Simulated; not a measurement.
**BGeNH (doublet): inputs that go wrong**

2 inputs are run for BGeNH (doublet) as typed; the log has to tell whether the result can be used and what must change.

Program: an electronic-structure code, Gaussian basis. Level of theory: the settings change from run to run. These are calculated values, not measurements.

21 further runs of the same task are left out: 8 that didn't finish, 13 set aside as unsound or not needed. Runs told in other sessions of the task aren't counted.

### 1 The geometry

The geometry is a PBE0/def2-TZVP stationary point (not a proven minimum) of the parent state, kept for this charge and spin. No spin-orbit coupling is included. The filled d shell of Ge may be among the frozen orbitals whatever the setting's name suggests.

4 atoms, charge 0, spin multiplicity 2.

Atoms are counted from 1 here; the program's logs count them from 0.

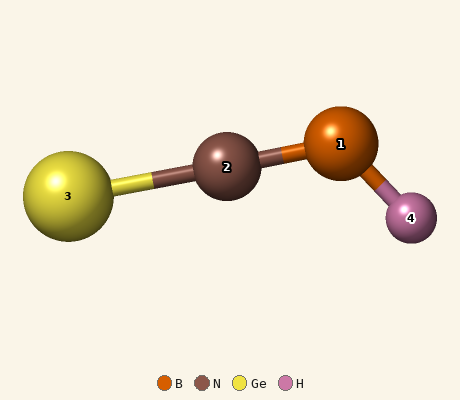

The structure; boron orange, nitrogen brown, germanium yellow, hydrogen pink; atoms are numbered from 1 in the order of the file.

Geometry (Å):

```csv
atom,x (Å),y (Å),z (Å)
B1,-0.00002,-0.30382,0.98101
N2,0.00002,-0.22850,-0.38055
Ge3,0.00000,-0.14623,-2.27035
H4,0.00000,0.67854,1.66990
```

### 2 Input 1

Contents of in.yaml:

```yaml
crystal:
  periodic: [false, false, false]
  atoms:
    - {symbol: B, position_ang: [-0.000019, -0.303817, 0.981005]}
    - {symbol: N, position_ang: [0.000023, -0.228496, -0.380547]}
    - {symbol: Ge, position_ang: [-0.000002, -0.146228, -2.270355]}
    - {symbol: H, position_ang: [-0.000002, 0.678541, 1.669897]}
basis:
  gaussian: {orbitals: cc-pVDZ, point_charges: [{charge: 0.50, position_ang: [3.887, 0.457, 0.905]}]}
magnetization: {spin_polarized: false, initial_magnetization: 1}
correlation: {method: sc_nevpt2, electrons: outside_noble_gas, active_space: {window: {electrons: 4, orbitals: 3}}}
accuracy: high
```

The run is started by

```sh
$ dft run in.yaml --threads 1 --pin off --events-out ev --progress --plain --max-ram 2393MiB
```

Output:

```text
Functional definition: HF
  name "HF"
  cite "Fock, Z. Phys. 61, 126 (1930) doi:10.1007/BF01340294"
  parent pbe
  exchange = exact_x
  correlation = 0
1227 factors; integrals over basis functions are off by at most 4.4e-9 eV
mean field evaluation 1: about -58634.8261 eV, gradient 4.0e1 eV
mean field evaluation 2: about -58634.8843 eV, gradient 4.0e1 eV
mean field evaluation 4: about -58639.8444 eV, gradient 3.2e0 eV
mean field evaluation 8: about -58640.0057 eV, gradient 1.2e0 eV
mean field evaluation 16: about -58640.2314 eV, gradient 2.5e-3 eV
mean field evaluation 32: about -58640.1951 eV, gradient 2.1e-1 eV
mean field evaluation 64: about -58640.1975 eV, gradient 1.5e0 eV
mean field evaluation 96: about -58640.2305 eV, gradient 1.3e-1 eV
mean field evaluation 128: about -58640.2314 eV, gradient 1.5e-7 eV
mean field -58640.23135541 eV, -2154.9887545351 hartree, gradient 2.2e-8 eV, S^2 0.750000; 8 other end points of the search recorded, 0 dependent functions left out
reference -58640.23135541 eV, -2154.9887545351 hartree; 23, 22 occupied and 37, 38 virtual orbitals, 1227 factors
Error: 4 electrons in 3 orbitals form no window around the highest filled level of the reference
```

It took 4.1 s on 1 thread of Arm Neoverse V1, shared host.

Diagnosis: The run stopped with an error. The active window can't be built from these electrons and orbitals. To mend it, choose counts that fit the spin, the electrons and the basis.

### 3 Input 2

Contents of in.yaml:

```yaml
crystal:
  periodic: [false, false, false]
  atoms:
    - {symbol: B, position_ang: [-0.000019, -0.303817, 0.981005]}
    - {symbol: N, position_ang: [0.000023, -0.228496, -0.380547]}
    - {symbol: Ge, position_ang: [-0.000002, -0.146228, -2.270355]}
    - {symbol: H, position_ang: [-0.000002, 0.678541, 1.669897]}
basis:
  gaussian: {orbitals: cc-pVDZ}
magnetization: {spin_polarized: false, initial_magnetization: 1}
correlation: {method: ccsd(t), electrons: valence}
```

Same command.

Output:

```text
Error: YAML parse error: error: line 11 column 23: unknown variant `ccsd(t)`, expected one of mp2, rpa, ccsd, ccsd_t, bccd, bccd_t, ccsdt, ccsdt_q, ccsdt_q_b, ccsdtq, fci, sc_nevpt2, fic_nevpt4_sd, fic_mrcisd_q, fic_mrcisd_q_relaxed
  --> <input>:11:23
   |
 9 |   gaussian: {orbitals: cc-pVDZ}
10 | magnetization: {spin_polarized: false, initial_magnetization: 1}
11 | correlation: {method: ccsd(t), electrons: valence}
   |                       ^ unknown variant `ccsd(t)`, expected one of mp2, rpa, ccsd, ccsd_t, bccd, bccd_t, ccsdt, ccsdt_q, ccsdt_q_b, ccsdtq, fci, sc_nevpt2, fic_nevpt4_sd, fic_mrcisd_q, fic_mrcisd_q_relaxed
```

Run time: 0.03 s. Hardware: 1 thread of Arm Neoverse V1, shared host.

**Diagnosis.** The run was refused. The method's name isn't one that the program knows. Cure: name one from the list in the message.

### 4 How the runs ended

```csv
input,level,ended,cause,time
1,"NEVPT2(4,3)/cc-pVDZ",stopped by an error,the active window can't be built from these electrons and orbitals,4.1 s
2,'ccsd(t)'/cc-pVDZ,refused,the method's name isn't one that the program knows,0.03 s
```

1 stopped by an error, 1 refused.
